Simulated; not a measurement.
# MnS: which moments are parallel?

MnS in the trigonal space group R3̄m. Collinear spins, r²SCAN+U. Red arrows stand for moments up, blue ones for moments down; the arrows' direction in space is only a way to draw them. Other atoms are drawn small. Thin lines mark a cell that repeats in the calculation.

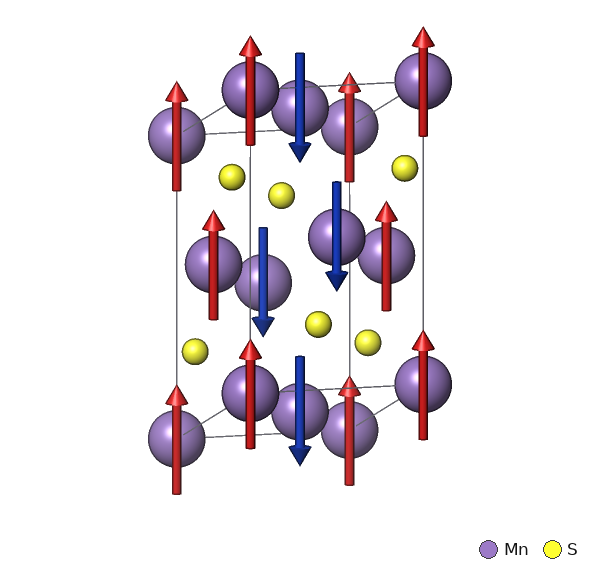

The Mn atoms carry 4.46 μB each, as the program attributes them to the atoms. Counted once each, as many moments point up as down, so the order is antiferromagnetic; the picture shows some atoms more than once. Seen from any one Mn atom, of the 12 Mn at 3.65 Å, 4 are parallel and 8 antiparallel; all six Mn at 5.17 Å are parallel; of the 6 Mn at 6.31 Å, 2 are parallel and 4 antiparallel. One run doesn't tell whether another order has a lower energy.

Cost of the run (SCF, r2SCAN+U, spin-polarised, MnS, 8 atoms, k-mesh 10×5×10, cutoff 500 eV): 2.6 min of wall time on 2 threads of Arm Neoverse V1, shared host.
